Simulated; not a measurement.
Single-point calculation, with input and output: CaHI

System: CaHI (slab, 6 atoms in the cell).
Method: DFT PBE, scalar-relativistic, plane waves, PAW; levels and slopes on a dense k mesh at the converged density, no spin polarisation.

The structure derives from an entry of the Crystallography Open Database. Figures and captions count atoms from 1; the log counts them from 0 in places.

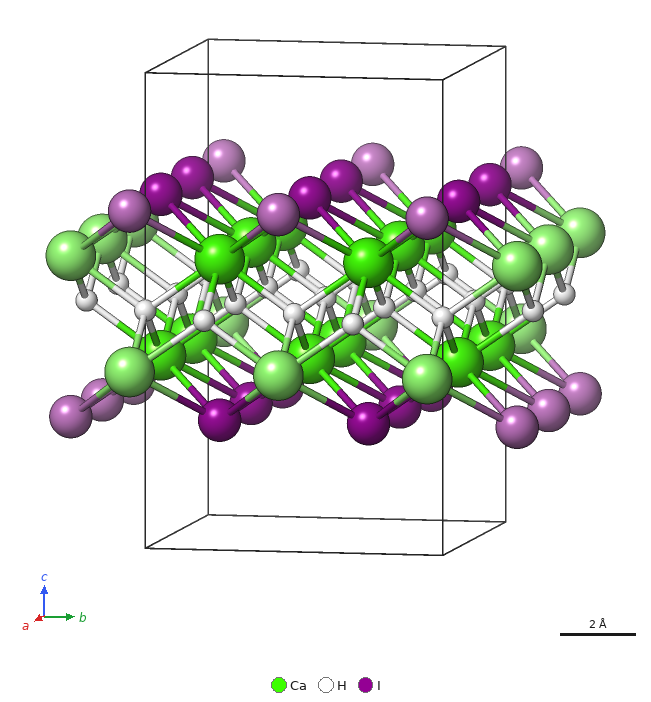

Figure 1. The structure (ball-and-stick view of the 2 × 2 repeat of the cell, with the vacuum cut short, seen slightly off an axis; neighbours outside the cell are drawn fainter).

Results in brief

| quantity | value |
| --- | --- |
| outcome | converged |
| electrons treated | 56 |
| free energy | −18697.8066 eV |
| Fermi energy | 0.851 eV |
| gap on the k-point mesh | 3.40 eV |
| largest force (length of the vector) | 0.947 eV/Å |
| hardware | 2 threads of AMD EPYC (Zen 3), 192 GiB of memory available, shared host |
| wall time | 3 min (CPU time 5.9 min) |
| peak memory | 2.1 GiB |

Input file
```yaml
crystal:
  lattice:
    - [4.071, 0.0, 0.0]
    - [0.0, 4.071, 0.0]
    - [0.0, 0.0, 18.81165]
  atoms:
    - { symbol: Ca, position: [0.0, 0.5, 0.57604649] }
    - { symbol: Ca, position: [0.5, 0.0, 0.42395351] }
    - { symbol: H, position: [0.0, 0.0, 0.5] }
    - { symbol: H, position: [0.5, 0.5, 0.5] }
    - { symbol: I, position: [0.0, 0.5, 0.34553056] }
    - { symbol: I, position: [0.5, 0.0, 0.65446944] }
basis:
  ecutwfc: 420
kpoints:
  mp_grid: { grid: [16, 16, 1] }
hamiltonian:
  xc: pbe
scf:
  occupations: { method: gaussian, width: 0.05 }
output:
  forces: true
  eigenvalues: true
  eigenstates:
    nscf_kmesh: { grid: [52, 52, 1] }
    top_band: c6
    de_dk: true
    localisation: true
checkpoint:
  write: ck
  compress: false
  write_wavefunctions: false
  write_every: 100000
```

Launch command:
```bash
dft run input.yaml --threads 2 --pin off --max-ram 5120MiB --backend cpu --events-out ev --progress --plain --runs-dir out
```

Output
```
Engine: dft, x86_64-unknown-linux-gnu
Pseudopotentials: kind: paw
Pseudopotential: Ca, paw, valence charge 10, recommended cutoff 420 eV (normal), Ca.paw
Pseudopotential: H, paw, valence charge 1, recommended cutoff 420 eV (normal), H.paw
Pseudopotential: I, paw, valence charge 17, recommended cutoff 420 eV (normal), I.paw
Functional definition: PBE
  parameter kappa = 0.804
  parameter beta = 0.06672455060314922
  exchange = pbe_x(kappa = kappa, mu = beta*pi^2/3)
  correlation = pbe_c(beta = beta)
Crystal: 6 atoms, lattice volume = 311.766 Å³
Basis set: ecut = 420 eV, 6127 PW (Γ), exchange–correlation on 60×60×256 points (8 copies of the dense FFT grid, shifted against one another)
Bands: 34, of which v1, the nominal top of the filled ones, is band 28 counted from 1 (27 counted from 0)
Symmetry: 16 space group operations
Space group: P4/nmm (ITA 129), of the structure as read, at distance tolerance 6.8e-5 Å
k-points: 45 of 256
Non-local potential: Ca, projectors of the file, l = 0: 3, l = 1: 2, l = 2: 2
Non-local potential: H, projectors of the file, l = 0: 2, l = 1: 1
Non-local potential: I, projectors of the file, l = 0: 2, l = 1: 2, l = 2: 2, l = 3: 2
PAW form: soft (Blöchl's): semilocal exchange-correlation on the pseudo side does not see the compensation charge
PAW one-centre angular grid: Ca, 110 points (default); XC on 64 Gauss nodes
PAW one-centre angular grid: H, 110 points (default); XC on 64 Gauss nodes
PAW one-centre angular grid: I, 590 points (default); XC on 64 Gauss nodes
Initial density: superposition of atomic densities (neutral atoms: chi_scale 0, normalization atom), corrected by the library's trained network
Initial wavefunctions: pseudopotential atomic-orbital guess
Functional: x = pbe(κ = 0.804, μ = 0.2195149727645171), c = pbe(β = 0.06672455060314922)
SCF iter   1: F=—  HF=-18697.803641 eV  |F-HF|=—  |Δ(HF+E_count)|=         —  Δρ=9.59e-4  dr2=4.72e-3  ethr=1.77e-3  ⟨swp⟩=16.6  Hψ=11287  notcnv=0
preconditioner: auto → Resta (q_TF=auto, 2.049 Å⁻¹)  ε∞=2.3  [insulator: Δε(μ)=3.434 eV  Ē_g=8.106 eV  σ=0.050 eV  W_gap=1.00  n_scr=48 (ndim 8)  ℏωp=9.4 eV  f_vac=0.517  D(μ)=0.00/eV (n_scr^D=0)  ε∞_Penn≈2.3  vacuum switching on, ρ_ref=4.8e-3 e/Å³]
SCF iter   2: F=—  HF=-18697.806001 eV  |F-HF|=—  |Δ(HF+E_count)|=   2.36e-3  Δρ=6.15e-4  dr2=4.34e-3  ethr=8.42e-6  ⟨swp⟩=2.7  Hψ=3369  notcnv=0  defer=22
SCF iter   3: F=—  HF=-18697.806298 eV  |F-HF|=—  |Δ(HF+E_count)|=   2.97e-4  Δρ=3.01e-4  dr2=4.14e-4  ethr=7.75e-6  ⟨swp⟩=2.1  Hψ=2046  notcnv=0  defer=22
SCF iter   4: F=—  HF=-18697.806528 eV  |F-HF|=—  |Δ(HF+E_count)|=   2.30e-4  Δρ=1.37e-4  dr2=1.18e-4  ethr=7.39e-7  ⟨swp⟩=2.5  Hψ=2245  notcnv=0  defer=22
SCF iter   5: F=—  HF=-18697.806557 eV  |F-HF|=—  |Δ(HF+E_count)|=   2.89e-5  Δρ=6.58e-5  dr2=7.57e-5  ethr=2.10e-7  ⟨swp⟩=3.0  Hψ=2353  notcnv=0  defer=22
SCF iter   6: F=—  HF=-18697.806564 eV  |F-HF|=—  |Δ(HF+E_count)|=   7.01e-6  Δρ=3.17e-5  dr2=1.89e-5  ethr=1.35e-7  ⟨swp⟩=2.0  Hψ=1665  notcnv=0  defer=22
SCF iter   7: F=—  HF=-18697.806564 eV  |F-HF|=—  |Δ(HF+E_count)|=   1.74e-7  Δρ=7.33e-6  dr2=1.08e-6  ethr=3.38e-8  ⟨swp⟩=2.0  Hψ=1792  notcnv=0  defer=22
SCF iter   8: F=—  HF=-18697.806604 eV  |F-HF|=—  |Δ(HF+E_count)|=   4.07e-5  Δρ=1.18e-6  dr2=2.31e-8  ethr=1.92e-9  ⟨swp⟩=2.0  Hψ=1839  notcnv=0  defer=31
SCF iter   9: F=—  HF=-18697.806604 eV  |F-HF|=—  |Δ(HF+E_count)|=   3.54e-9  Δρ=2.58e-7  dr2=4.32e-10  ethr=4.12e-11  ⟨swp⟩=3.0  Hψ=3214  notcnv=0  defer=31
SCF iter  10: F=—  HF=-18697.806604 eV  |F-HF|=—  |Δ(HF+E_count)|=  5.46e-11  Δρ=8.11e-8  dr2=3.77e-11  ethr=1.00e-12  ⟨swp⟩=2.0  Hψ=2717  notcnv=0  defer=31
SCF iter  11: F=-18697.806604 eV  HF=-18697.806604 eV  |F-HF|=1.09e-11  |Δ(HF+E_count)|=  3.27e-11  Δρ=1.66e-8  dr2=9.85e-13  ethr=1.00e-12  ⟨swp⟩=15.4  Hψ=8447  notcnv=0
SCF 1 converged in 11 iterations: F = -18697.806604 eV  dr2 = 9.85e-13
  greatest PAW one-centre occupation: 0.999 electrons in one spin orbital (limit 2), on the I atom at site 5 (counted from 0), in its partial waves of l = 2
```

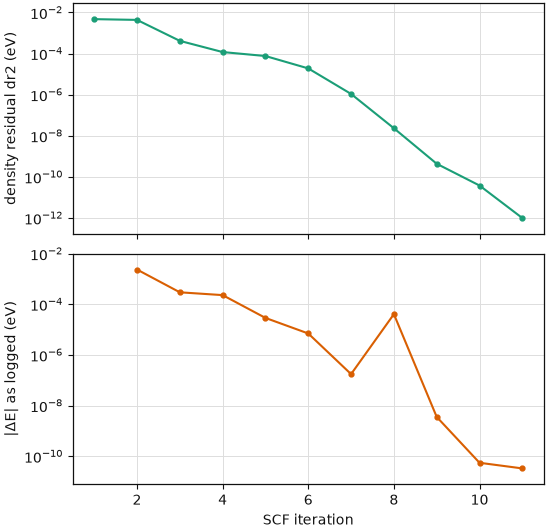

Figure 2. Convergence of the self-consistent field: density residual dr2 and size of the energy change against the SCF iteration. The residual falls at every step.

```
NSCF: frozen V_eff on 378 k-points
SCF converged after 11 iterations
Free energy (F): -18697.806604 eV
Harris-Foulkes:  -18697.806604 eV  (|F-HF|=1.09e-11)
Internal energy: -18697.806604 eV  (E = F + TS)
E sigma→0 (E₀):  -18697.806604 eV
Fermi energy:    0.851233 eV
--- Per-component energies (eV) ---
  E_band       = -1394.691864
  E_kinetic    = 957.538866
  E_local      = -21680.852671  (includes V_loc(G=0)·N_el)
  E_nonlocal   = -51.449690
  E_hartree    = 10484.078774
  E_xc         = -548.571656
  E_vxc        = -622.750732  (∫ρ·V_xc dr)
  E_paw        = -11351.155252  (= ΣΔE_a)
  E_vpaw       = -965.332903  (= ΣTr[D̂ρ^β])
  E_aug_tail   = -0.002199  (compensation charges beyond the density's cutoff)
  E_ewald      = 3492.607225
  E_smearing   = -0.000000  (= −TS)
  E_closure    = 0.000000  (closes the sum)
  Σ components = -18697.806604   (vs F -18697.806604, Δ=0.00e0)
--- Forces (eV/Å), atoms counted from 1 ---
  atom   1  Ca     0.00000000     0.00000000    -0.94673472
  atom   2  Ca     0.00000000     0.00000000     0.94673472
  atom   3  H      0.00000000     0.00000000    -0.00000000
  atom   4  H      0.00000000     0.00000000    -0.00000000
  atom   5  I      0.00000000     0.00000000    -0.19088571
  atom   6  I      0.00000000     0.00000000     0.19088571
  max |Σ_I F_I| component: 1.11e-16 eV/Å
--- Band table (eV; the first three rows and the last of 45) ---
  k-point 0: bands = ["-44.4844", "-44.4844", "-44.4810", "-44.4810", "-44.4574", "-44.4574", "-44.4574", "-44.4574", "-44.4486", "-44.4486", "-40.5084", "-40.5029", "-21.5568", "-21.5084", "-21.4724", "-21.4724", "-21.4548", "-21.4548", "-12.4334", "-12.4147", "-4.2572", "-2.6681", "-1.4662", "-1.4662", "-1.4565", "-1.4565", "-1.4126", "-0.8682", "2.5492", "3.4407", "3.6599", "3.8670", "4.0470", "4.0470"]
  k-point 1: bands = ["-44.4844", "-44.4844", "-44.4809", "-44.4809", "-44.4574", "-44.4574", "-44.4574", "-44.4574", "-44.4486", "-44.4486", "-40.5083", "-40.5028", "-21.5561", "-21.5092", "-21.4739", "-21.4720", "-21.4573", "-21.4547", "-12.4223", "-12.4042", "-4.2344", "-2.6495", "-1.6276", "-1.6043", "-1.4621", "-1.4519", "-1.3537", "-0.8564", "2.6192", "3.5034", "3.5771", "3.8971", "3.9940", "4.0837"]
  k-point 2: bands = ["-44.4845", "-44.4845", "-44.4809", "-44.4809", "-44.4575", "-44.4575", "-44.4574", "-44.4574", "-44.4486", "-44.4486", "-40.5078", "-40.5026", "-21.5540", "-21.5118", "-21.4780", "-21.4708", "-21.4644", "-21.4546", "-12.3905", "-12.3740", "-4.1688", "-2.5967", "-1.9551", "-1.9286", "-1.4503", "-1.4390", "-1.3154", "-0.8702", "2.7827", "3.3874", "3.6353", "3.8844", "3.9924", "4.3248"]
  k-point 44: bands = ["-44.4850", "-44.4850", "-44.4793", "-44.4793", "-44.4576", "-44.4576", "-44.4576", "-44.4576", "-44.4480", "-44.4480", "-40.4997", "-40.4997", "-21.5302", "-21.5302", "-21.5151", "-21.5151", "-21.4974", "-21.4974", "-11.9098", "-11.9098", "-3.2744", "-3.2744", "-3.2311", "-3.2311", "-1.9930", "-1.9930", "-1.8099", "-1.8099", "2.8821", "2.8821", "4.2800", "4.2800", "5.4331", "5.4331"]
```

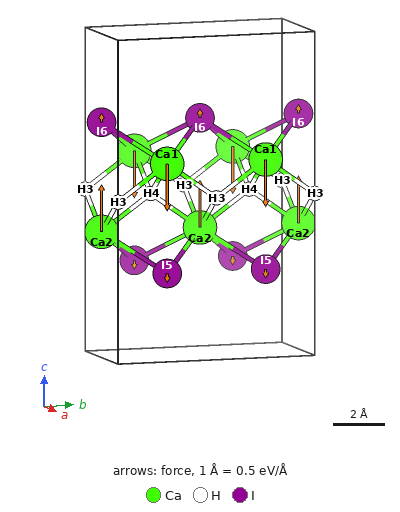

Figure 3. Forces on the atoms as orange arrows (ball-and-stick view of the 1 × 2 repeat of the cell, with the vacuum cut short, seen slightly off an axis; atoms are numbered from 1 in the order of the input). The largest act on Ca1, Ca2 (0.95 eV/Å). The geometry is not a stationary point of this energy.

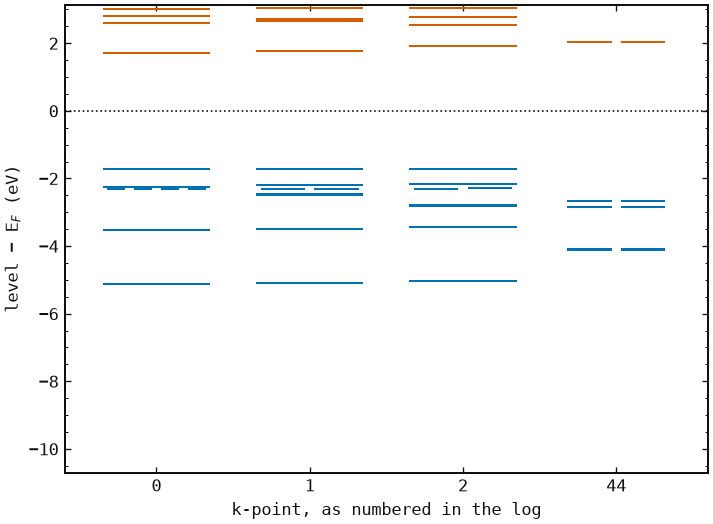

Figure 4. Kohn–Sham levels near the Fermi level (dotted) at the few k-points that the log prints; levels within 0.02 eV of each other stand side by side. Among these points the highest filled and lowest empty levels are 3.41 eV apart, which is the gap on the mesh.
